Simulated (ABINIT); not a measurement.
## One-shot and iterated GW across 7 crystals

Aim: the change of gap from eigenvalue and quasiparticle self-consistency over a set of crystals.

Gaps and energies not marked as measured are computed: ABINIT 10.8.3, plane waves, norm-conserving files.

The database entry behind the starting cell is an old determination (1928), so it need not match the best structure at ambient conditions.

**1. Method**

Loops that did not settle are left out of this table. Each loop was run until the gap settled to 0.01 to 0.02 eV. evGW0 updates the levels in G alone, evGW those in G and W, QSGW levels and orbitals. Where a scheme ran at other bands or cutoff, its change from its own G0W0 step is added to the G0W0 column.

One of the inputs, for NaF (Villiaumite):

```
acell 3*1.0 Angstrom
rprim 
  -0.000000000000 2.320000000000 2.320000000000
  2.320000000000 -0.000000000000 2.320000000000
  2.320000000000 2.320000000000 -0.000000000000
ntypat 2
znucl 11 9
natom 2
typat 1 2
xred 
  0.000000000000 0.000000000000 0.000000000000
  0.500000000000 0.500000000000 0.500000000000
pp_dirpath "pseudos"
pseudos "Na.upf, F.upf"
ecut 38
ngkpt 4 4 4
nshiftk 1
shiftk 0 0 0
kptopt 1
chksymbreak 0
istwfk *1
occopt 1
irdwfk 1
optdriver 4
nband 38
gwcalctyp 0
ecutsigx 38
symsigma 1
nkptgw 1
kptgw 
  0.0000000000 0.0000000000 0.0000000000
bdgw 
  6 12
ecuteps 4.8
irdscr 1
ppmodel 1
indata_prefix "in"
outdata_prefix "out"
tmpdata_prefix "tmp"
```

**2. The crystals**

| crystal | space group | atoms | Å³/atom | start | mesh | bands | screening cutoff (eV) |
| --- | --- | --- | --- | --- | --- | --- | --- |
| NaF (Villiaumite) | Fm-3m | 2 | 12.5 | PBEsol | 4×4×4 | 38 | 130.6 |
| SiO2 (Quartz) | P3_121 | 9 | 12.6 | LDA | 3×3×2 | 161 | 130.6 |
| SrAlSiH (P3m1) | P3m1 | 4 | 19.2 | LDA | 3×3×2 | 102 | 130.6 |
| FeAs2 (Lollingite) | Pnnm | 6 | 15.2 | LDA | 2×2×4 | 122 | 106.1 |
| CsCaBr3 (Pm-3m) | Pm-3m | 5 | 37.2 | LDA | 2×2×2 | 246 | 130.6 |
| CsCaF3 (Pm-3m) | Pm-3m | 5 | 18.5 | LDA | 2×2×2 | 81 | 106.1 |
| CsCdCl3 (Pm-3m) | Pm-3m | 5 | 28.1 | LDA | 2×2×2 | 196 | 130.6 |

**3. Gaps on the mesh**

In eV.

| crystal | start | G0W0 | evGW0 | evGW |
| --- | --- | --- | --- | --- |
| NaF (Villiaumite) | 6.18 | 10.47 | 11.12 | 12.31 |
| SiO2 (Quartz) | 5.80 | 8.76 | 9.17 | 9.83 |
| SrAlSiH (P3m1) | 0.90 | 1.45 | 1.53 | 1.60 |
| FeAs2 (Lollingite) | 0.27 | 0.40 | 0.36 | 0.39 |
| CsCaBr3 (Pm-3m) | 4.08 | 6.32 | 6.64 | 7.22 |
| CsCaF3 (Pm-3m) | 6.84 | 10.38 | 10.90 | 11.79 |
| CsCdCl3 (Pm-3m) | 1.51 | 3.70 | 3.98 | 4.55 |

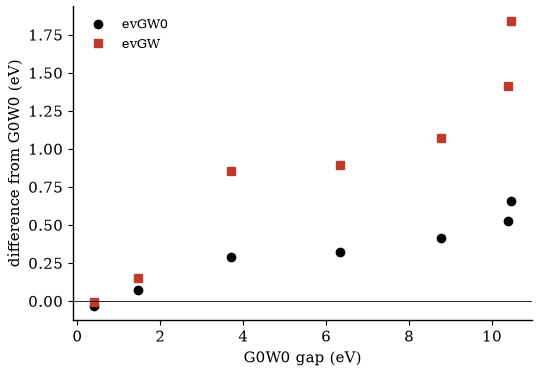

Each treatment against G0W0.

**4. Differences**

| treatment | crystals | mean change from G0W0 (eV) | least | most | mean change (% of the gap) |
| --- | --- | --- | --- | --- | --- |
| evGW0 | 7 | +0.32 | −0.03 | +0.66 | +4 |
| evGW | 7 | +0.89 | −0.01 | +1.84 | +13 |

**5. What came out**

```json
{"crystals": "7", "nearest to G0W0": "evGW0, +0.32 eV on average", "farthest from G0W0": "evGW, +0.89 eV on average"}
```

What this shows: Against G0W0 the mean changes are +0.32 eV (evGW0) and +0.89 eV (evGW). Updating W usually weakens the screening, since the gap it sees is wider. Relative to its gap, CsCdCl3 (Pm-3m) responds most to evGW: +0.86 eV on 3.70 eV. For evGW0 the change grows with the gap (correlation 0.97). For evGW the change grows with the gap (correlation 0.95). Vertex terms are left out. In the updated screening the q = 0 part is built from Kohn-Sham bands under a rigid shift, the other q from the quasiparticle levels. For CsCaBr3, CsCaF3, CsCdCl3, FeAs2 and SrAlSiH: the many-body steps are scalar-relativistic: spin-orbit coupling is not in them. For FeAs2: with d states at the gap, one-shot GW leans hard on its start. For FeAs2: the runs have no spin polarisation. For a closed low-spin shell that is the natural state; where a d or f shell is open it is a constraint, and the gap is then not the crystal's own.

Measured cost of this study's runs, whether or not they are used above (ABINIT), on shared hosts:

| run | level | formula | atoms | k-mesh | cutoff | bands | screening cutoff | frequencies | hardware | runs | wall time |
| --- | --- | --- | --- | --- | --- | --- | --- | --- | --- | --- | --- |
| SCF | LDA | various | 5 to 9 | 4×4×4 to 6×6×4 | 30 Ha to 65 Ha | – | – | – | 4 MPI ranks of Arm Neoverse V1 | 4 | 46 s to 21 min each |
| bands | LDA | CsCdCl3; SiO2 | 5 to 9 | – | 36 Ha to 47 Ha | – | – | – | 4 MPI ranks of Arm Neoverse V1 | 2 | 57 s to 3.8 min each |
| states at fixed density | LDA | various | 5 to 9 | 2×2×2 to 3×3×2 | 30 Ha to 65 Ha | 134 to 270 | – | – | 4 MPI ranks of Arm Neoverse V1 | 4 | 2.2 to 3.8 min each |
| screening | LDA | various | 5 to 9 | 2×2×2 to 3×3×2 | 30 Ha to 65 Ha | 122 to 246 | 3.9 Ha to 4.8 Ha | plasmon pole | 4 MPI ranks of Arm Neoverse V1 | 4 | 82 s to 5.5 min each |
| G0W0 self-energy | LDA | various | 5 to 9 | 2×2×2 to 3×3×2 | 30 Ha to 65 Ha | 122 to 246 | 3.9 Ha to 4.8 Ha | plasmon pole | 4 MPI ranks of Arm Neoverse V1 | 4 | 23 to 63 s each |
| evGW0 self-energy, one cycle | LDA | various | 5 to 9 | 2×2×2 to 3×3×2 | 30 Ha to 65 Ha | 122 to 246 | 3.9 Ha to 4.8 Ha | plasmon pole | 4 MPI ranks of Arm Neoverse V1 | 13 | 4.6 to 12 min each |
| screening, one cycle | LDA | various | 5 to 9 | 2×2×2 to 3×3×2 | 30 Ha to 65 Ha | 122 to 246 | 3.9 Ha to 4.8 Ha | plasmon pole | 4 MPI ranks of Arm Neoverse V1 | 22 | 27 s to 3 min each |
| evGW self-energy, one cycle | LDA | various | 5 to 9 | 2×2×2 to 3×3×2 | 30 Ha to 65 Ha | 122 to 246 | 3.9 Ha to 4.8 Ha | plasmon pole | 4 MPI ranks of Arm Neoverse V1 | 11 | 4.6 to 13 min each |
| SCF | LDA | CsCaF3 | 5 | 4×4×4 | 36 Ha | – | – | – | 4 MPI ranks of AMD EPYC 7571 | 1 | 74 s |
| bands | LDA | CsCaF3 | 5 | – | 36 Ha | – | – | – | 4 MPI ranks of AMD EPYC 7571 | 1 | 3.3 min |
| states at fixed density | LDA | CsCaF3 | 5 | 2×2×2 | 36 Ha | 89 | – | – | 4 MPI ranks of AMD EPYC 7571 | 1 | 70 s |
| screening | LDA | CsCaF3 | 5 | 2×2×2 | 36 Ha | 81 | 3.9 Ha | plasmon pole | 4 MPI ranks of AMD EPYC 7571 | 1 | 32 s |
| G0W0 self-energy | LDA | CsCaF3 | 5 | 2×2×2 | 36 Ha | 81 | 3.9 Ha | plasmon pole | 4 MPI ranks of AMD EPYC 7571 | 1 | 24 s |
| evGW0 self-energy, one cycle | LDA | CsCaF3 | 5 | 2×2×2 | 36 Ha | 81 | 3.9 Ha | plasmon pole | 4 MPI ranks of AMD EPYC 7571 | 3 | 79 to 81 s each |
| screening, one cycle | LDA | CsCaF3 | 5 | 2×2×2 | 36 Ha | 81 | 3.9 Ha | plasmon pole | 4 MPI ranks of AMD EPYC 7571 | 6 | 16 to 23 s each |
| evGW self-energy, one cycle | LDA | CsCaF3 | 5 | 2×2×2 | 36 Ha | 81 | 3.9 Ha | plasmon pole | 4 MPI ranks of AMD EPYC 7571 | 3 | 73 to 79 s each |
| SCF | LDA | SrAlSiH | 4 | 6×6×4 | 31 Ha | – | – | – | 4 MPI ranks of Arm Neoverse V2 | 1 | 16 s |
| bands | LDA | SrAlSiH | 4 | – | 31 Ha | – | – | – | 4 MPI ranks of Arm Neoverse V2 | 1 | 31 s |
| states at fixed density | LDA | SrAlSiH | 4 | 3×3×2 | 31 Ha | 112 | – | – | 4 MPI ranks of Arm Neoverse V2 | 1 | 30 s |
| screening | LDA | SrAlSiH | 4 | 3×3×2 | 31 Ha | 102 | 4.8 Ha | plasmon pole | 4 MPI ranks of Arm Neoverse V2 | 1 | 11 s |
| G0W0 self-energy | LDA | SrAlSiH | 4 | 3×3×2 | 31 Ha | 102 | 4.8 Ha | plasmon pole | 4 MPI ranks of Arm Neoverse V2 | 1 | 9.3 s |
| evGW0 self-energy, one cycle | LDA | SrAlSiH | 4 | 3×3×2 | 31 Ha | 102 | 4.8 Ha | plasmon pole | 4 MPI ranks of Arm Neoverse V2 | 4 | 46 s each |
| screening, one cycle | LDA | SrAlSiH | 4 | 3×3×2 | 31 Ha | 102 | 4.8 Ha | plasmon pole | 4 MPI ranks of Arm Neoverse V2 | 4 | 5.8 to 7 s each |
| evGW self-energy, one cycle | LDA | SrAlSiH | 4 | 3×3×2 | 31 Ha | 102 | 4.8 Ha | plasmon pole | 4 MPI ranks of Arm Neoverse V2 | 2 | 46 s each |
| SCF | LDA | SiO2 | 9 | 6×6×4 | 36 Ha | – | – | – | 8 MPI ranks of Arm Neoverse N1 | 1 | 65 s |
| bands | LDA | SiO2 | 9 | – | 36 Ha | – | – | – | 8 MPI ranks of Arm Neoverse N1 | 1 | 63 s |
| states at fixed density | LDA | SiO2 | 9 | 3×3×2 | 36 Ha | 177 | – | – | 6 MPI ranks of Arm Neoverse N1 | 1 | 1.7 min |
| screening | LDA | SiO2 | 9 | 3×3×2 | 36 Ha | 161 | 4.8 Ha | plasmon pole | 8 MPI ranks of Arm Neoverse N1 | 1 | 1.9 min |
| G0W0 self-energy | LDA | SiO2 | 9 | 3×3×2 | 36 Ha | 161 | 4.8 Ha | plasmon pole | 8 MPI ranks of Arm Neoverse N1 | 1 | 24 s |
| evGW0 self-energy, one cycle | LDA | SiO2 | 9 | 3×3×2 | 36 Ha | 161 | 4.8 Ha | plasmon pole | 8 MPI ranks of Arm Neoverse N1 | 3 | 6.8 to 7.3 min each |
| screening, one cycle | LDA | SiO2 | 9 | 3×3×2 | 36 Ha | 161 | 4.8 Ha | plasmon pole | 8 MPI ranks of Arm Neoverse N1 | 6 | 47 to 71 s each |
| evGW self-energy, one cycle | LDA | SiO2 | 9 | 3×3×2 | 36 Ha | 161 | 4.8 Ha | plasmon pole | 8 MPI ranks of Arm Neoverse N1 | 3 | 6.7 min each |
| SCF | PBEsol | NaF | 2 | 8×8×8 | 38 Ha | – | – | – | 4 MPI ranks of Arm Neoverse V2 | 1 | 7.3 s |
| bands | PBEsol | NaF | 2 | – | 38 Ha | – | – | – | 4 MPI ranks of Arm Neoverse V2 | 1 | 5 s |
| states at fixed density | PBEsol | NaF | 2 | 4×4×4 | 38 Ha | 42 | – | – | 4 MPI ranks of Arm Neoverse V2 | 1 | 3.8 s |
| screening | PBEsol | NaF | 2 | 4×4×4 | 38 Ha | 38 | 4.8 Ha | plasmon pole | 4 MPI ranks of Arm Neoverse V2 | 1 | 4.3 s |
| G0W0 self-energy | PBEsol | NaF | 2 | 4×4×4 | 38 Ha | 38 | 4.8 Ha | plasmon pole | 4 MPI ranks of Arm Neoverse V2 | 1 | 2.1 s |
| evGW0 self-energy, one cycle | PBEsol | NaF | 2 | 4×4×4 | 38 Ha | 38 | 4.8 Ha | plasmon pole | 4 MPI ranks of Arm Neoverse V2 | 3 | 13 s each |
| screening, one cycle | PBEsol | NaF | 2 | 4×4×4 | 38 Ha | 38 | 4.8 Ha | plasmon pole | 4 MPI ranks of Arm Neoverse V2 | 8 | 2.1 to 4 s each |
| evGW self-energy, one cycle | PBEsol | NaF | 2 | 4×4×4 | 38 Ha | 38 | 4.8 Ha | plasmon pole | 4 MPI ranks of Arm Neoverse V2 | 4 | 12 to 13 s each |

Each time is that of one step. Some steps read the files of earlier runs, which need not all be listed here.

[Logs are printed without paths, hosts, clocks, repeated set-up lines and the standing remarks that a program may print on its own settings, such as how far it seeks lower states.]

[Left out beforehand: crystals with runaway screening, known faults of the files or negative or very small gaps, and measured values struck by readers.]

[Hosts, paths, dates, database ids (printed as entryN), source tags and the programs' standing remarks are cut or masked in the printed files.]
